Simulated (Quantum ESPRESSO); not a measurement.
# The crystal structure of Ti₃Pt

Ti₃Pt in the cubic space group Pm3̄n, with a = 4.987 Å. The picture shows the structure after relaxing cell and atoms with PBE with D3(BJ) dispersion in Quantum ESPRESSO.

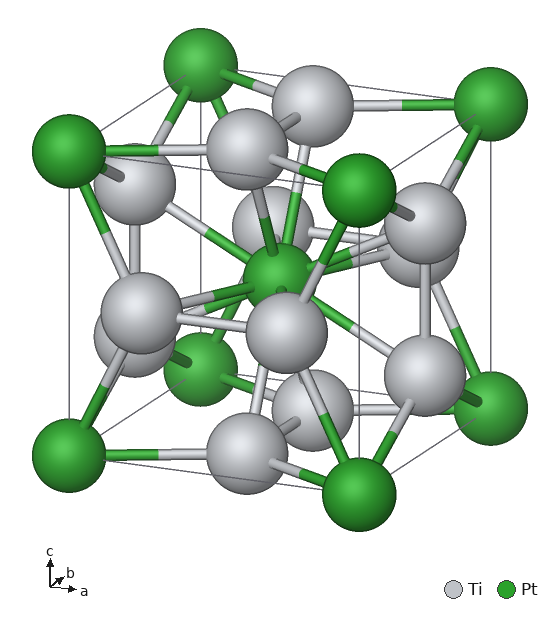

An atom on a face belongs half to this cell, one on an edge a quarter and one at a corner an eighth, since the neighbouring cells share it. That gives:

| element | place | drawn | share of each | atoms |
| --- | --- | --- | --- | --- |
| Ti | on a face | 12 | 1/2 | 6 |
| Pt | at a corner | 8 | 1/8 | 1 |
| Pt | inside | 1 | 1 | 1 |

So the cell holds 6 Ti and 2 Pt, which is two formula units of Ti₃Pt.

Its volume is 124.03 Å³ and the atoms in it weigh 677.37 u, so the density is 677.37 × 1.6605 / 124.03 = 9.07 g/cm³.

The run (Quantum ESPRESSO's pw.x, cell relaxation, PBE+D3(BJ), Ti3Pt, 8 atoms, k-mesh 6×6×6, cutoff 1142.9 eV) took 9 min on 4 MPI ranks of Arm Neoverse V1, shared host.

[This study's Quantum ESPRESSO runs used version 7.5.]
